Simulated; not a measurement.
# Lu2MnS4: the g tensor from first principles

What g values does Lu2MnS4 have, along which axes, and how far do they hang on the level of theory?

Program: an electronic-structure code. Level of theory: DFT, PBE+U, plane-wave PAW, PAW set soft_1, collinear spin, scalar-relativistic. Results are calculated unless marked as measured.

### 1. Set-up

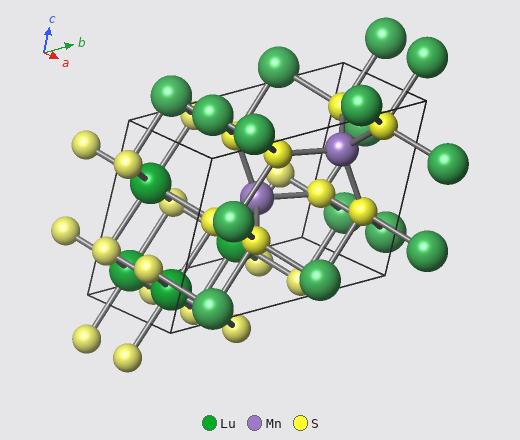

The starting structure, seen slightly off an axis (lutetium green, manganese light purple, sulfur yellow). Some periodic images of atoms are drawn too.

The structure is an entry of the Crystallography Open Database.

The 2 Mn moments of the cell that is run start parallel. In a paramagnet exchange averages the ions' tensors into one line, which the cell's tensor stands for; it tells nothing where the spins pair up instead.

### 2. Spin density and spin-orbit coupling

One collinear run gives the spin density; a second pass then couples the two spin channels by spin-orbit coupling for several directions of the moment, which gives orbital moments and direction energies. U = 4 eV on Mn (orthogonalised atomic projectors) is meant to offset the tendency of semilocal functionals to spread the spin.

File input.yaml:

```yaml
crystal:
  lattice:
    - [0.0, 5.4605, 5.4605]
    - [5.4605, 0.0, 5.4605]
    - [5.4605, 5.4605, 0.0]
  atoms:
    - { symbol: Lu, position: [0.125, 0.625, 0.125] }
    - { symbol: Lu, position: [0.125, 0.125, 0.625] }
    - { symbol: Lu, position: [0.625, 0.125, 0.125] }
    - { symbol: Lu, position: [0.125, 0.125, 0.125] }
    - { symbol: Mn, position: [0.75, 0.75, 0.75], spin: 5.0 }
    - { symbol: Mn, position: [0.5, 0.5, 0.5], spin: 5.0 }
    - { symbol: S, position: [0.377, 0.377, 0.869] }
    - { symbol: S, position: [0.873, 0.381, 0.873] }
    - { symbol: S, position: [0.377, 0.377, 0.377] }
    - { symbol: S, position: [0.381, 0.873, 0.873] }
    - { symbol: S, position: [0.377, 0.869, 0.377] }
    - { symbol: S, position: [0.873, 0.873, 0.381] }
    - { symbol: S, position: [0.869, 0.377, 0.377] }
    - { symbol: S, position: [0.873, 0.873, 0.873] }
magnetization:
  spin_polarized: true
kpoints:
  mp_grid: { grid: [3, 3, 3] }
scf:
  lower_state_search: "off"
  occupations: { method: fermi_dirac, width: 0.01 }
hamiltonian:
  xc: pbe
  hubbard:
    sites: [{ species: Mn, l: d, u_eff: 4 }]
    projectors: ortho-atomic
  pseudopotentials: { kind: paw, paw: { folder: soft_1 } }
output:
  forces: true
  eigenstates:
    nscf_kmesh: { grid: [3, 3, 3] }
    top_band: c120
    magnetocrystalline_anisotropy:
      directions: [[1, 0, 0], [0, 1, 0], [0, 0, 1], [1, 1, 0], [1, 0, 1], [0, 1, 1]]
# [... lines on directions and stored grids left out ...]
```

Started as:

```sh
$ dft run input.yaml --threads 4 --pin off --max-ram 9216MiB --backend cpu --events-out ev --progress --plain --runs-dir out
```

Numbers of over 12 decimals in the logs are rounded to 6 here.

What it wrote:

```text
Engine: dft, aarch64-unknown-linux-gnu
Pseudopotentials: kind: paw
Pseudopotential: Lu, paw, valence charge 25, recommended cutoff 420 eV (normal), soft_1/Lu.paw
Pseudopotential: Mn, paw, valence charge 15, recommended cutoff 420 eV (normal), soft_1/Mn.paw
Pseudopotential: S, paw, valence charge 6, recommended cutoff 420 eV (normal), soft_1/S.paw
Functional definition: PBE
  parameter kappa = 0.804
  parameter beta = 0.066725
  exchange = pbe_x(kappa = kappa, mu = beta*pi^2/3)
  correlation = pbe_c(beta = beta)
Crystal: 14 atoms, lattice volume = 325.632 Å³
Basis set: ecut = 420 eV, 6375 PW (Γ), exchange–correlation on 108×108×108 points (8 copies of the dense FFT grid, shifted against one another)
Bands: 113, of which v1, the nominal top of the filled ones, is band 89 counted from 1 (88 counted from 0)
Symmetry: 48 space group operations
Space group: Fd-3m (ITA 227), of the structure as read, at distance tolerance 6.9e-5 Å
Magnetic group: BNS 227.128 (UNI 1630), of the structure as read, at distance tolerance 6.9e-5 Å
k-points: 4 of 27
Non-local potential: Lu, projectors of the file, l = 0: 3, l = 1: 2, l = 2: 2, l = 3: 3
Non-local potential: Mn, projectors of the file, l = 0: 3, l = 1: 2, l = 2: 3, l = 3: 1
Non-local potential: S, projectors of the file, l = 0: 2, l = 1: 2, l = 2: 1
PAW form: soft (Blöchl's): semilocal exchange-correlation on the pseudo side does not see the compensation charge
PAW one-centre angular grid: Lu, 590 points (default); XC on 64 Gauss nodes
PAW one-centre angular grid: Mn, 590 points (default); XC on 64 Gauss nodes
PAW one-centre angular grid: S, 110 points (default); XC on 64 Gauss nodes
Initial density: superposition of atomic densities (chi_scale 0.1, normalization cell, long waves kept (reshape's long-wave potential 0.06 eV rms))
Starting moments: Σ|m| = 10 μB on 2 of 14 sites
Initial wavefunctions: pseudopotential atomic-orbital guess
Functional: x = pbe(κ = 0.804, μ = 0.219515), c = pbe(β = 0.066725)
SCF iter   1: F=—  HF=-73970.126110 eV  |F-HF|=—  |Δ(HF+E_count)|=         —  Δρ=2.60e-2 (↑2.60e-2 ↓2.47e-2)  dr2=1.51e1  dr2_m=2.66e-2  M=10.000 μB ∫|m|=10.136 μB  β_m=0.30  ethr=3.10e-3  ⟨swp⟩=8.8  Hψ=4422  notcnv=0  defer=4
preconditioner: auto → Resta (q_TF=auto, 2.467 Å⁻¹)  ε∞=6.9  [insulator: Δε(μ)=0.435 eV  Ē_g=9.643 eV  σ=0.010 eV  W_gap=1.00  n_scr=64 (ndim 8)  ℏωp=23.5 eV  f_vac=0.007  D(μ)=0.00/eV (n_scr^D=0)  ε∞_Penn≈6.9]
spin=Collinear: Resta preconditioning applied to the charge; magnetization (m = ρ↑ − ρ↓) channel mixes plain (no charge-response kernel on spin).
SCF iter   2: F=—  HF=-73967.928435 eV  |F-HF|=—  |Δ(HF+E_count)|=    2.20e0  Δρ=1.67e-2 (↑1.59e-2 ↓1.67e-2)  dr2=6.29e0  dr2_m=2.93e-2  M=10.000 μB ∫|m|=10.147 μB  β_m=0.30  ethr=3.10e-3  ⟨swp⟩=4.5  Hψ=1953  notcnv=0  defer=116
Mixer restart at iter 2: flushing history
spin-set hold released at iteration 2 (the charge has settled, or the pull on large starting moments outlasts its swing): the magnetisation degrees of freedom join the quasi-Newton model from the next iteration; the mixer history was flushed
SCF iter   3: F=—  HF=-73967.128447 eV  |F-HF|=—  |Δ(HF+E_count)|=   8.00e-1  Δρ=1.24e-2 (↑1.15e-2 ↓1.24e-2)  dr2=3.26e0  dr2_m=2.30e-2  M=10.000 μB ∫|m|=10.162 μB  β_m=0.65  ethr=3.10e-3  ⟨swp⟩=2.5  Hψ=1205  notcnv=0  defer=113
SCF iter   4: F=—  HF=-73966.519686 eV  |F-HF|=—  |Δ(HF+E_count)|=   6.09e-1  Δρ=4.16e-3 (↑4.16e-3 ↓3.52e-3)  dr2=1.35e-1  dr2_m=9.13e-3  M=10.000 μB ∫|m|=10.220 μB  β_m=0.82  ethr=1.83e-3  ⟨swp⟩=6.2  Hψ=1928  notcnv=0  defer=108
SCF iter   5: F=—  HF=-73966.667048 eV  |F-HF|=—  |Δ(HF+E_count)|=   1.47e-1  Δρ=2.27e-3 (↑2.27e-3 ↓2.03e-3)  dr2=6.10e-2  dr2_m=2.66e-4  M=10.000 μB ∫|m|=10.228 μB  β_m=0.82  ethr=7.56e-5  ⟨swp⟩=4.8  Hψ=2697  notcnv=0  defer=111
SCF iter   6: F=—  HF=-73966.554515 eV  |F-HF|=—  |Δ(HF+E_count)|=   1.13e-1  Δρ=1.18e-3 (↑1.18e-3 ↓7.82e-4)  dr2=1.67e-2  dr2_m=5.29e-4  M=10.000 μB ∫|m|=10.234 μB  β_m=0.83  ethr=3.43e-5  ⟨swp⟩=4.4  Hψ=2425  notcnv=0  defer=111
SCF iter   7: F=—  HF=-73966.554496 eV  |F-HF|=—  |Δ(HF+E_count)|=   1.91e-5  Δρ=5.30e-4 (↑5.30e-4 ↓4.95e-4)  dr2=5.32e-3  dr2_m=1.89e-5  M=10.000 μB ∫|m|=10.239 μB  β_m=0.80  ethr=9.39e-6  ⟨swp⟩=4.6  Hψ=2148  notcnv=0  defer=110
SCF iter   8: F=—  HF=-73966.554443 eV  |F-HF|=—  |Δ(HF+E_count)|=   5.33e-5  Δρ=4.78e-4 (↑4.78e-4 ↓1.87e-4)  dr2=1.08e-3  dr2_m=1.02e-4  M=10.000 μB ∫|m|=10.238 μB  β_m=0.76  ethr=2.99e-6  ⟨swp⟩=4.5  Hψ=2454  notcnv=0  defer=110
SCF iter   9: F=—  HF=-73966.554881 eV  |F-HF|=—  |Δ(HF+E_count)|=   4.38e-4  Δρ=1.09e-4 (↑1.09e-4 ↓8.94e-5)  dr2=1.34e-4  dr2_m=1.05e-6  M=10.000 μB ∫|m|=10.239 μB  β_m=0.88  ethr=6.06e-7  ⟨swp⟩=3.5  Hψ=2117  notcnv=0  defer=110
SCF iter  10: F=—  HF=-73966.555087 eV  |F-HF|=—  |Δ(HF+E_count)|=   2.06e-4  Δρ=2.44e-5 (↑2.44e-5 ↓2.11e-5)  dr2=1.26e-5  dr2_m=1.61e-7  M=10.000 μB ∫|m|=10.239 μB  β_m=0.94  ethr=7.55e-8  ⟨swp⟩=2.4  Hψ=1763  notcnv=0  defer=110
SCF iter  11: F=—  HF=-73966.554943 eV  |F-HF|=—  |Δ(HF+E_count)|=   1.44e-4  Δρ=7.18e-6 (↑7.18e-6 ↓7.08e-6)  dr2=7.45e-7  dr2_m=3.45e-9  M=10.000 μB ∫|m|=10.238 μB  β_m=0.97  ethr=7.09e-9  ⟨swp⟩=3.1  Hψ=2062  notcnv=0  defer=110
SCF iter  12: F=—  HF=-73966.554944 eV  |F-HF|=—  |Δ(HF+E_count)|=   1.29e-6  Δρ=2.88e-6 (↑2.88e-6 ↓2.72e-6)  dr2=1.50e-7  dr2_m=8.10e-10  M=10.000 μB ∫|m|=10.238 μB  β_m=0.99  ethr=4.18e-10  ⟨swp⟩=2.8  Hψ=1763  notcnv=0  defer=110
SCF iter  13: F=-73966.554945 eV  HF=-73966.554945 eV  |F-HF|=3.32e-9  |Δ(HF+E_count)|=   9.60e-8  Δρ=7.28e-7 (↑7.28e-7 ↓5.93e-7)  dr2=7.53e-9  dr2_m=8.16e-11  M=10.000 μB ∫|m|=10.238 μB  ethr=5.62e-11  ⟨swp⟩=25.9  Hψ=11723  notcnv=0
SCF 1 converged in 13 iterations: F = -73966.554945 eV  dr2 = 7.53e-9
  greatest PAW one-centre occupation: 1.000 electrons in one spin orbital (limit 2), on the Mn atom at site 5 (counted from 0), in its partial waves of l = 1
NSCF: frozen V_eff on 4 k-points
Magnetocrystalline anisotropy: 0 of 4 k-points coupled
Magnetocrystalline anisotropy: 4 of 4 k-points coupled
WARN: output.eigenstates.magnetocrystalline_anisotropy: its error can be most of it. The directions' energies differ by 6.00e-8 eV, and taking the induced magnetisation to first order in the spin–orbit coupling leaves an estimated error of 3.42e-7 eV. Compare self-consistent runs with magnetization.spin_orbit
SCF converged after 13 iterations
Magnetization: 10.0000 μB (94.0000 up, 84.0000 down)
Absolute magnetization: 10.2395 μB (∫|ρ↑−ρ↓|, with the PAW one-centre terms)
Spin contamination: 0.0346 ħ² per cell (⟨S²⟩ above its minimum at these occupations)
Per-site moments (μB) at R_I (Å): [(0.033972, 1.135309), (0.033972, 1.135309), (0.033972, 1.135309), (0.033972, 1.135309), (4.164243, 0.959737), (4.164243, 0.959737), (0.011673, 0.959737), (0.011673, 0.959737), (0.011673, 0.959737), (0.011673, 0.959737), (0.011673, 0.959737), (0.011673, 0.959737), (0.011673, 0.959737), (0.011673, 0.959737)]
Free energy (F): -73966.554945 eV
Harris-Foulkes:  -73966.554945 eV  (|F-HF|=3.32e-9)
Internal energy: -73966.554945 eV  (E = F + TS)
E sigma→0 (E₀):  -73966.554945 eV
Fermi energy:    8.656414 eV
[...]
--- Forces (eV/Å), atoms counted from 1 ---
  atom   1  Lu     0.00000000    -0.00000000    -0.00000000
  atom   2  Lu     0.00000000    -0.00000000     0.00000000
  atom   3  Lu     0.00000000    -0.00000000    -0.00000000
  atom   4  Lu     0.00000000    -0.00000000    -0.00000000
  atom   5  Mn     0.00000000     0.00000000     0.00000000
  atom   6  Mn     0.00000000    -0.00000000    -0.00000000
  atom   7  S      1.21374370     1.21374370    -1.21374370
  atom   8  S     -1.21374370     1.21374370    -1.21374370
  atom   9  S     -1.21374370    -1.21374370    -1.21374370
  atom  10  S      1.21374370    -1.21374370    -1.21374370
  atom  11  S      1.21374370    -1.21374370     1.21374370
  atom  12  S     -1.21374370    -1.21374370     1.21374370
  atom  13  S     -1.21374370     1.21374370     1.21374370
  atom  14  S      1.21374370     1.21374370     1.21374370
  max |Σ_I F_I| component: 2.66e-15 eV/Å
--- Band table (eV; the first three rows and the last of 8) ---
[...]
Occupation matrices written to <dir>
```

Run time: 1.8 min. Hardware: 4 threads of Arm Neoverse V1, shared host; peak memory 1.6 GiB.

The cell carries 10.00 μB, S = 5/2 on each ion. Mn (atom 5) has 4 S at 2.33 Å round it and 4.16 μB in its sphere.

The spin-orbit pass, by direction of the magnetisation (its table summed over the atoms):

| direction | energy (meV) | orbital moment (μB) | on atom 1 (μB) |
| --- | --- | --- | --- |
| [1 0 0] | 0.0000 | -0.0086 | -0.0020 |
| [0 1 0] | 0.0000 | -0.0086 | -0.0020 |
| [0 0 1] | 0.0000 | -0.0086 | -0.0020 |
| [1 1 0] | 0.0001 | -0.0086 | -0.0022 |
| [1 0 1] | 0.0001 | -0.0086 | -0.0018 |
| [0 1 1] | 0.0001 | -0.0086 | -0.0022 |

With g(n) = 2.0023 + L(n)/S, L and S summed over the cell's ions (S = 5), fitted to a symmetric tensor and averaged over the point group, the principal values are:

g = 2.0006, isotropic.

The direction energies per ion, fitted to a tensor and divided by S(S − 1/2), give D = 0.

The cell carries a net spin moment of 10.00 μB and an absolute one of 10.24 μB.

### 3. Cost against result

No level is known beforehand to be right for these quantities, so the functional, U, numerical settings and the positions are varied. All functionals run on PAW datasets made for PBE.

Times are on 4 threads of Arm Neoverse V1, shared host.

| run | mesh | time | moment (μB) | g₁ | g₂ | g₃ | D (MHz) |
| --- | --- | --- | --- | --- | --- | --- | --- |
| PBE+U Mn 4 eV | 3×3×3 | 1.8 min | 5.00 | 2.0006 | 2.0006 | 2.0006 | 0 |
| PBE | 3×3×3 | 1.8 min | 5.00 | 2.0006 | 2.0006 | 2.0006 | 0 |
| PBE+U Mn 4 eV, relaxed positions | 3×3×3 | 1.8 min | 5.00 | 2.0015 | 2.0015 | 2.0015 | 0 |
| PBE+U Mn 4 eV, cutoff 750 eV | 3×3×3 | 2.2 min | 5.00 | 2.0006 | 2.0006 | 2.0006 | 0 |
| PBEsol+U Mn 4 eV | 3×3×3 | 1.8 min | 5.00 | 2.0006 | 2.0006 | 2.0006 | 0 |

### 4. A poor choice and what it does

One setting is now spoilt on purpose, to see whether the program objects and how far the results move.

Edit input.yaml of step 2 so:

```diff
@@ -10,4 +10,4 @@
     - { symbol: Lu, position: [0.125, 0.125, 0.125] }
-    - { symbol: Mn, position: [0.75, 0.75, 0.75], spin: 5.0 }
-    - { symbol: Mn, position: [0.5, 0.5, 0.5], spin: 5.0 }
+    - { symbol: Mn, position: [0.75, 0.75, 0.75] }
+    - { symbol: Mn, position: [0.5, 0.5, 0.5] }
     - { symbol: S, position: [0.377, 0.377, 0.869] }
@@ -20,4 +20,2 @@
     - { symbol: S, position: [0.873, 0.873, 0.873] }
-magnetization:
-  spin_polarized: true
 kpoints:
@@ -40,2 +38 @@
       directions: [[1, 0, 0], [0, 1, 0], [0, 0, 1], [1, 1, 0], [1, 0, 1], [0, 1, 1]]
-# [... lines on directions and stored grids left out ...]
```

What it wrote:

```text
Error: output.eigenstates.magnetocrystalline_anisotropy without magnetization.spin_polarized: true — the anisotropy couples the two spin channels of a collinear magnet, and this run has not two; drop magnetocrystalline_anisotropy, or run it on two channels (magnetization.spin_polarized: true, without noncollinear)
```

Run time: 0.03 s. Hardware: 4 threads; peak memory 0.032 GiB.

The program refused the input. The fault: without spin polarisation there is no moment, so no g shift or coupling. The fix: switch spin polarisation on, with start moments on the magnetic atoms.

### 5. What came out

```yaml
spin: S = 5/2 on Mn (as for Mn²⁺ high-spin d⁵), 4 S at 2.33 Å
g: 2.0006 (isotropic)
d: 0
```

**Reading.** As a paramagnet of local spins, Lu2MnS4 has S = 5/2 on each ion and g = 2.0006 (isotropic), with D = 0 by symmetry (PBE+U Mn 4 eV). The shift from the free-electron value is small, as for a half-filled shell without orbital momentum. The mean g shift is -0.002 at U = 0 eV and -0.002 at U = 4 eV. The run with cutoff 750 eV moves g by less than 0.0001. Over the levels the principal g values move by up to 0.0000. Relaxing the positions moves the mean g by +0.0010. Forces of up to 2.1 eV/Å remain on the given positions, so the site's shape, and with it g and the couplings, may be off. Orbital moments are counted in the atomic spheres alone. The parallel pattern is a device, not a claim about the crystal's order.

[Logs are printed without paths, hosts, clocks, repeated set-up lines and the standing remarks that a program may print on its own settings, such as how far it seeks lower states.]

[Hosts, paths, dates, database ids (printed as entryN), source tags and the programs' standing remarks are cut or masked in the printed files.]
